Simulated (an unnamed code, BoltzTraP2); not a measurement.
**Strain and the band edges of Cs2Se**

Aim: how do the band edges of Cs2Se move and split under small strains? The cell was relaxed beforehand at this level; its volume lies 11.0 % under that of the starting entry.

Main program and level: unnamed code; DFT LDA, scalar-relativistic, plane waves, PAW.

## (1) The structure

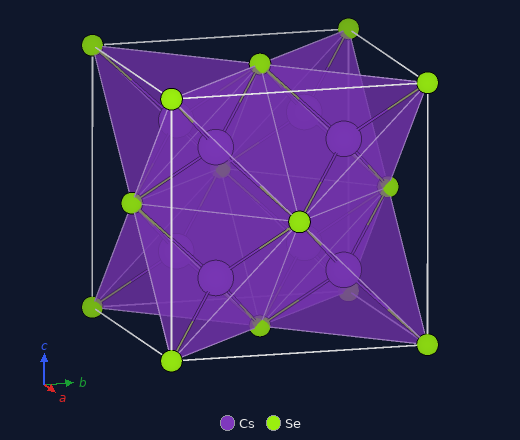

The starting structure, seen slightly off an axis (caesium purple, selenium green). This picture shows the conventional cell, with its axes. Some periodic images of atoms are drawn too.

Structure file:

```cif
data_structure
_symmetry_space_group_name_H-M 'P 1'
_symmetry_Int_Tables_number 1
_cell_length_a 5.7475
_cell_length_b 5.7475
_cell_length_c 5.7475
_cell_angle_alpha 60.048
_cell_angle_beta 60.048
_cell_angle_gamma 60.048
_cell_volume 134.40
loop_
_atom_site_label
_atom_site_type_symbol
_atom_site_fract_x
_atom_site_fract_y
_atom_site_fract_z
_atom_site_occupancy
Cs1 Cs 0.74986 0.74986 0.74986 1
Cs2 Cs 0.25014 0.25014 0.25014 1
Se3 Se 0.00000 0.00000 0.00000 1
```

## (2) Tight relaxation

The runs that follow take small differences, which need a base closer to rest than an ordinary relaxation gives.

input.yaml

```yaml
crystal:
  lattice:
    - [2.8758477687, 1.6603714834, 4.6911516908]
    - [-2.8758477687, 1.6603714834, 4.6911516908]
    - [0.0, -3.3207429668, 4.6911516908]
  atoms:
    - { symbol: Cs, position: [0.7498612266, 0.7498612266, 0.7498612266] }
    - { symbol: Cs, position: [0.2501387734, 0.2501387734, 0.2501387734] }
    - { symbol: Se, position: [1.0, 0.0, 0.0] }
kpoints:
  mp_grid: { grid: [6, 6, 6] }
hamiltonian:
  xc: lda
scf:
  occupations: { method: fixed }
output:
  forces: true
  stress: true
  eigenvalues: true
relax:
  adjacent_minimum: "off"
  f_tol: 0.001
  max_steps: 60
  cell: { stress_tol: 0.01 }
```

On the command line:

```console
$ dft run input.yaml --threads 2 --pin off --max-ram 5120MiB --backend cpu --events-out ev --progress --plain --runs-dir out
```

Numbers of over 12 decimals in the logs are rounded to 6 here.

What it wrote:

```text
Engine: dft, aarch64-unknown-linux-gnu
Pseudopotentials: kind: paw
Pseudopotential: Cs, paw, valence charge 9, recommended cutoff 420 eV (normal), Cs.paw
Pseudopotential: Se, paw, valence charge 16, recommended cutoff 420 eV (normal), Se.paw
Functional definition: SPW92
  exchange = slater_x
  correlation = pw_c
Crystal: 3 atoms, lattice volume = 134.401 Å³
Basis set: ecut = 420 eV, 2685 PW (Γ)
[...]
cell:  # Å, volume = 134.1137 Å³
    - [2.873401, 1.658959, 4.689107]
    - [-2.873401, 1.658959, 4.689107]
    - [-4.46763586575034e-19, -3.317917, 4.689107]
  atoms:
    - { symbol: Cs, position: [0.749928, 0.749928, 0.749928] }
    - { symbol: Cs, position: [0.250072, 0.250072, 0.250072] }
    - { symbol: Se, position: [1.000000, -5.551115123125783e-17, 0.0] }
[key lines of the parts left out:]
SCF converged after 5 iterations
Free energy (F): -16396.429201 eV
Fermi energy:    4.591315 eV
P = ⅓ Tr σ = 0.0006 GPa (0.006 kbar)
```

It took 11 s on 2 threads of Arm Neoverse V1, shared host; peak memory 0.42 GiB.

Little changed from the start: no atom moved by 0.005 Å and no cell edge by 0.1 %.

Numbers from this step:

```
free energy                         : -16396.4292 eV
pressure                            : 6.26e-4 GPa
energy per atom                     : -5465.4764 eV
volume per atom                     : 44.70 Å³
VBM k                               : 0, -0.5, -0.5
CBM k                               : 0, 0, 0
gap on the ground-state mesh        : 1.722 eV
direct gap on the ground-state mesh : 2.424 eV
```

## (3) Curvature at the band edges

Central differences along 13 directions give the curvature at each extremum. Two step lengths are used, which the caption names.

input.yaml

```yaml
crystal:
  lattice:
    - [2.8734006119, 1.6589586168, 4.6891074186]
    - [-2.8734006119, 1.6589586168, 4.6891074186]
    - [0.0, -3.3179172335, 4.6891074186]
  atoms:
    - { symbol: Cs, position: [0.7499277987, 0.7499277987, 0.7499277987] }
    - { symbol: Cs, position: [0.2500722013, 0.2500722013, 0.2500722013] }
    - { symbol: Se, position: [1.0, 0.0, 0.0] }
kpoints:
  mp_grid: { grid: [6, 6, 6] }
hamiltonian:
  xc: lda
scf:
  occupations: { method: gaussian, width: 0.01 }
  n_extra_bands: 9
output:
  eigenvalues: true
  eigenstates:
    kpoints:
      - [0.0, 0.0, 0.0]
      - [0.003658527, -0.003658527, 0.0]
      - [0.002112252, 0.002112252, -0.004224503]
      - [0.005970357, 0.005970357, 0.005970357]
      - [0.004080557, -0.001093382, -0.002987175]
      - [0.001093382, -0.004080557, 0.002987175]
      - [0.006808649, 0.00163471, 0.00422168]
      - [-0.00163471, -0.006808649, -0.00422168]
      [... 151 more points cut here ...]
checkpoint:
  read: start.run
  write: ck
  compress: false
  write_wavefunctions: false
  write_every: 100000
```

What it wrote:

```text
[...]
Crystal: 3 atoms, lattice volume = 134.114 Å³
Basis set: ecut = 420 eV, 2685 PW (Γ)
Bands: 26, of which v1, the nominal top of the filled ones, is band 17 counted from 1 (16 counted from 0)
Symmetry: 12 space group operations
[...]
k-points: 32 of 216
[...]
--- Band table (eV; the first three rows and the last of 32) ---
  k-point 0: bands = [... 13 lower, -3.1347, 3.8420, 3.8420, 3.8427, 6.3137, 7.7861, 7.7861, 10.1609, ... 5 higher]
  k-point 1: bands = [... 13 lower, -3.0928, 3.8517, 3.9359, 3.9365, 6.8561, 7.9981, 7.9992, 9.4821, ... 5 higher]
  k-point 2: bands = [... 13 lower, -3.0905, 4.0395, 4.1402, 4.1405, 7.7173, 8.5283, 8.5325, 9.1045, ... 5 higher]
  k-point 31: bands = [... 13 lower, -3.1373, 4.2051, 4.2525, 4.2525, 7.8724, 8.8869, 8.8869, 9.2771, ... 5 higher]
[key lines of the parts left out:]
SCF converged after 3 iterations
Free energy (F): -16396.429201 eV
Fermi energy:    5.452532 eV
```

Run time: 11 s. Hardware: 2 threads; peak memory 0.51 GiB; 22 s of CPU time.

This step gave:

```
gap                             : 1.722 eV
least direct gap at the extrema : 2.424 eV
```

Principal masses from central differences at 0.008 and 0.03 1/Å; none where several bands meet, where no mass tensor could be fitted or where the gap at the point is too small for a parabola. Band extrema:

```
      band  point  k1    k2    k3  valleys in the zone  degeneracy  E - E_VBM (eV)  direct gap there (eV)  m1 (m_e)  m2 (m_e)  m3 (m_e)  DOS mass of one valley (m_e)  conductivity mass (m_e)  non-parabolicity (1/eV)
conduction      Γ   0     0     0                    1           1           1.722                  2.471     0.308     0.308     0.308                         0.308                    0.308                        -
conduction      F   0  -0.5  -0.5                    3           1           2.424                  2.424      0.52      1.09      1.09                         0.854                      0.8                        -
   valence      F   0  -0.5  -0.5                    3           2               0                  2.424         -         -         -                             -                        -                        -
```

The refined gap is 1.722 eV, within a few meV of the value on the ground-state mesh. Spin–orbit coupling is left out, and with these heavy atoms it can move the edges and change the masses.

## (4) Strained cell: uniform, +0.5 %

Uniform scaling of the cell gives the volume potentials and the stiffness against it.

The cell differs from the one that the last finished run ended in (a 5.744 → 5.773 Å, b 5.744 → 5.773 Å, c 5.744 → 5.773 Å).

input.yaml

```yaml
crystal:
  lattice:
    - [2.8877676149, 1.6672534098, 4.7125529557]
    - [-2.8877676149, 1.6672534098, 4.7125529557]
    - [0.0, -3.3345068197, 4.7125529557]
  atoms:
    - { symbol: Cs, position: [0.7499277987, 0.7499277987, 0.7499277987] }
    - { symbol: Cs, position: [0.2500722013, 0.2500722013, 0.2500722013] }
    - { symbol: Se, position: [1.0, 0.0, 0.0] }
kpoints:
  mp_grid: { grid: [6, 6, 6] }
hamiltonian:
  xc: lda
scf:
  occupations: { method: gaussian, width: 0.01 }
  n_extra_bands: 7
output:
  forces: true
  stress: true
  eigenvalues: true
  eigenstates:
    kpoints: [[0.0, 0.0, 0.0], [0.0, 0.5, 0.5], [0.5, 0.0, 0.5], [0.5, 0.5, 0.0]]
  write_potential: true
  volumetric_format: npy
relax:
  adjacent_minimum: "off"
  f_tol: 0.002
  max_steps: 30
```

What it wrote:

```text
[...]
k-point 31: bands = [... 13 lower, -3.2915, 4.0784, 4.1381, 4.1381, 7.7422, 8.7523, 8.7523, 9.0811, ... 3 higher]
--- Relaxed structure (2 steps of the walk, 2 accepted, 0 SCFs on fresh bases) ---
  F+E_penalty+E_count = -16396.42769834 eV   max|allowed force component| = 3.810e-4 eV/Å
  atoms:
    - { symbol: Cs, position: [0.749928, 0.749928, 0.749928] }
    - { symbol: Cs, position: [0.250072, 0.250072, 0.2500722013] }
    - { symbol: Se, position: [1.0, 1.1102230246251565e-16, 0.0] }
[key lines of the parts left out:]
SCF converged after 3 iterations
Free energy (F): -16396.427698 eV
Fermi energy:    5.313980 eV
P = ⅓ Tr σ = -0.2352 GPa (-2.352 kbar)
```

It took 6.1 s on 2 threads; peak memory 0.42 GiB; 12 s of CPU time.

No atom moved by 0.005 Å in the relaxation.

From the run's Fermi level; bands 1 to 17 are filled. Levels at the listed points:

```csv
k1,k2,k3,band 15 (eV),band 16 (eV),band 17 (eV),band 18 (eV),band 19 (eV),band 20 (eV)
0,0,0,-1.57,-1.57,-1.569,0.8493,2.359,2.359
0,0.5,0.5,-1.759,-0.8494,-0.8494,1.583,2.952,3.262
0.5,0,0.5,-1.759,-0.8494,-0.8494,1.583,2.952,3.262
0.5,0.5,0,-1.759,-0.8494,-0.8494,1.583,2.952,3.262
```

The pressure is -0.24 GPa.

## (5) Strained cell: uniform, -0.5 %

The same strain reversed: the difference of the two runs gives the linear term.

The cell differs from the one that the last finished run ended in (a 5.773 → 5.716 Å, b 5.773 → 5.716 Å, c 5.773 → 5.716 Å).

input.yaml, as its differences from that of step 4:

```diff
@@ -2,5 +2,5 @@
   lattice:
-    - [2.8877676149, 1.6672534098, 4.7125529557]
-    - [-2.8877676149, 1.6672534098, 4.7125529557]
-    - [0.0, -3.3345068197, 4.7125529557]
+    - [2.8590336088, 1.6506638237, 4.6656618815]
+    - [-2.8590336088, 1.6506638237, 4.6656618815]
+    - [0.0, -3.3013276473, 4.6656618815]
   atoms:
```

What it wrote:

```text
[...]
Crystal: 3 atoms, lattice volume = 132.112 Å³
Basis set: ecut = 420 eV, 2637 PW (Γ)
Bands: 24, of which v1, the nominal top of the filled ones, is band 17 counted from 1 (16 counted from 0)
Symmetry: 12 space group operations
[...]
k-points: 32 of 216
[...]
--- Relaxed structure (2 steps of the walk, 2 accepted, 0 SCFs on fresh bases) ---
  F+E_penalty+E_count = -16396.42763022 eV   max|allowed force component| = 2.663e-4 eV/Å
  atoms:
    - { symbol: Cs, position: [0.7499277987, 0.7499277987, 0.7499277987] }
    - { symbol: Cs, position: [0.2500722013, 0.2500722013, 0.250072] }
    - { symbol: Se, position: [1.0, 5.551115123125783e-17, 5.551115123125783e-17] }
[key lines of the parts left out:]
SCF converged after 2 iterations
Free energy (F): -16396.427630 eV
Fermi energy:    5.594185 eV
P = ⅓ Tr σ = 0.2541 GPa (2.541 kbar)
```

The job ended after 6.9 s (2 threads; peak memory 0.42 GiB; 14 s of CPU time).

Hardly anything moved in the relaxation; the energy changed by under 0.2 meV an atom.

From the run's Fermi level; bands 1 to 17 are filled. Levels at the listed points:

```
 k1   k2   k3  band 15 (eV)  band 16 (eV)  band 17 (eV)  band 18 (eV)  band 19 (eV)  band 20 (eV)
  0    0    0        -1.652        -1.652        -1.651        0.8731         2.308         2.308
  0  0.5  0.5        -1.823       -0.8733       -0.8732         1.541         2.962          3.24
0.5    0  0.5        -1.823       -0.8733       -0.8732         1.541         2.962          3.24
0.5  0.5    0        -1.823       -0.8733       -0.8732         1.541         2.962          3.24
```

The pressure is 0.25 GPa.

## (6) Strained cell: along x, +0.5 %

A stretch along x gives the potentials and stresses for that axis.

The cell differs from the one that the last finished run ended in (a 5.716 → 5.751 Å, b 5.716 → 5.751 Å, c 5.716 → 5.744 Å, γ 60.0 → 60.3°).

input.yaml, as its differences from that of step 5:

```diff
@@ -2,5 +2,5 @@
   lattice:
-    - [2.8590336088, 1.6506638237, 4.6656618815]
-    - [-2.8590336088, 1.6506638237, 4.6656618815]
-    - [0.0, -3.3013276473, 4.6656618815]
+    - [2.8877676149, 1.6589586168, 4.6891074186]
+    - [-2.8877676149, 1.6589586168, 4.6891074186]
+    - [0.0, -3.3179172335, 4.6891074186]
   atoms:
```

What it wrote:

```text
[...]
Crystal: 3 atoms, lattice volume = 134.784 Å³
Basis set: ecut = 420 eV, 2685 PW (Γ)
Bands: 24, of which v1, the nominal top of the filled ones, is band 17 counted from 1 (16 counted from 0)
Symmetry: 4 space group operations
[...]
k-points: 68 of 216
[...]
k-point 67: bands = [... 13 lower, -3.1895, 4.1675, 4.2131, 4.2158, 7.8269, 8.8237, 8.8654, 9.2161, ... 3 higher]
--- Relaxed structure (3 steps of the walk, 3 accepted, 0 SCFs on fresh bases) ---
  F+E_penalty+E_count = -16396.42895354 eV   max|allowed force component| = 2.348e-4 eV/Å
  atoms:
    - { symbol: Cs, position: [0.749308, 0.749308, 0.750572] }
    - { symbol: Cs, position: [0.250692, 0.250692, 0.249428] }
    - { symbol: Se, position: [1.000000, 0.0, 5.551115123125783e-17] }
[key lines of the parts left out:]
SCF converged after 4 iterations
Free energy (F): -16396.428954 eV
Fermi energy:    5.407217 eV
P = ⅓ Tr σ = -0.0799 GPa (-0.799 kbar)
```

Wall time 20 s (2 threads); peak memory 0.5 GiB.

Step by step:

```
step  energy less that of the first step (eV)  largest force component (eV/Å)
   1                                   0.0000                          0.0079
   2                                   0.0000                          0.0046
   3                                   0.0000                          0.0002
```

The run keeps the 4 symmetry operations that it works with, so distortions that break them were not tested.

Final coordinates:

```
Cs Se
1.0
     2.88777    1.65896    4.68911
    -2.88777    1.65896    4.68911
     0.00000   -3.31792    4.68911
Cs Se
2 1
Direct
  0.74931 0.74931 0.75057
  0.25069 0.25069 0.24943
  0.00000 0.00000 0.00000
```

From the run's Fermi level; bands 1 to 17 are filled. Levels at the listed points:

| k1 | k2 | k3 | band 15 (eV) | band 16 (eV) | band 17 (eV) | band 18 (eV) | band 19 (eV) | band 20 (eV) |
| --- | --- | --- | --- | --- | --- | --- | --- | --- |
| 0 | 0 | 0 | -1.601 | -1.597 | -1.595 | 0.8561 | 2.338 | 2.344 |
| 0 | 0.5 | 0.5 | -1.782 | -0.8607 | -0.8561 | 1.566 | 2.956 | 3.251 |
| 0.5 | 0 | 0.5 | -1.782 | -0.8607 | -0.8561 | 1.566 | 2.956 | 3.251 |
| 0.5 | 0.5 | 0 | -1.78 | -0.8594 | -0.8579 | 1.573 | 2.949 | 3.26 |

From the first step to the last the energy fell by 0.000 eV, and the largest move was 0.005 Å (Cs2 and 1 other atom alike).

## (7) Strained cell: along x, -0.5 %

The same strain reversed: the difference of the two runs gives the linear term.

The cell differs from the one that the last finished run ended in (a 5.751 → 5.737 Å, b 5.751 → 5.737 Å, γ 60.3 → 59.8°).

input.yaml, as its differences from that of step 6:

```diff
@@ -2,4 +2,4 @@
   lattice:
-    - [2.8877676149, 1.6589586168, 4.6891074186]
-    - [-2.8877676149, 1.6589586168, 4.6891074186]
+    - [2.8590336088, 1.6589586168, 4.6891074186]
+    - [-2.8590336088, 1.6589586168, 4.6891074186]
     - [0.0, -3.3179172335, 4.6891074186]
```

What it wrote:

```text
[...]
Crystal: 3 atoms, lattice volume = 133.443 Å³
Basis set: ecut = 420 eV, 2661 PW (Γ)
Bands: 24, of which v1, the nominal top of the filled ones, is band 17 counted from 1 (16 counted from 0)
Symmetry: 4 space group operations
[...]
k-points: 68 of 216
[...]
k-point 67: bands = [... 13 lower, -3.0839, 4.2433, 4.2898, 4.2924, 7.9176, 8.9078, 8.9505, 9.3379, ... 3 higher]
--- Relaxed structure (3 steps of the walk, 3 accepted, 0 SCFs on fresh bases) ---
  F+E_penalty+E_count = -16396.42896493 eV   max|allowed force component| = 2.150e-4 eV/Å
  atoms:
    - { symbol: Cs, position: [0.750604, 0.750604, 0.749276] }
    - { symbol: Cs, position: [0.249396, 0.249396, 0.250724] }
    - { symbol: Se, position: [1.0, -1.1102230246251565e-16, -5.551115123125783e-17] }
[key lines of the parts left out:]
SCF converged after 4 iterations
Free energy (F): -16396.428965 eV
Fermi energy:    5.500519 eV
P = ⅓ Tr σ = 0.0831 GPa (0.831 kbar)
```

Run time: 21 s. Hardware: 2 threads; peak memory 0.5 GiB; 41 s of CPU time.

The steps of the relaxation:

```
step  energy less that of the first step (eV)  largest force component (eV/Å)
   1                                   0.0000                          0.0084
   2                                   0.0000                          0.0048
   3                                  -0.0001                          0.0002
```

The run keeps the 4 symmetry operations that it works with, so distortions that break them were not tested.

The relaxed structure:

```xyz
3
Lattice="2.8590 1.6590 4.6891 -2.8590 1.6590 4.6891 0.0000 -3.3179 4.6891" Properties=species:S:1:pos:R:3 pbc="T T T"
Cs    0.0000    0.0044   10.5528
Cs    0.0000   -0.0044    3.5146
Se    2.8590    1.6590    4.6891
```

From the run's Fermi level; bands 1 to 17 are filled. Levels at the listed points:

```csv
k1,k2,k3,band 15 (eV),band 16 (eV),band 17 (eV),band 18 (eV),band 19 (eV),band 20 (eV)
0,0,0,-1.627,-1.626,-1.622,0.8641,2.321,2.327
0,0.5,0.5,-1.802,-0.8688,-0.8641,1.557,2.955,3.25
0.5,0,0.5,-1.802,-0.8688,-0.8641,1.557,2.955,3.25
0.5,0.5,0,-1.804,-0.8667,-0.8655,1.549,2.962,3.241
```

From the first step to the last the energy fell by 0.000 eV, and the largest move was 0.005 Å (Cs1 and 1 other atom alike).

[end of part 1 of 2]

[Launcher and loader lines and one remark on files are left out of these logs.]

[Logs are printed without paths, hosts, clocks, repeated set-up lines and the standing remarks that a program may print on its own settings, such as how far it seeks lower states.]

[Hosts, paths, dates, database ids (printed as entryN), source tags and the programs' standing remarks are cut or masked in the printed files.]
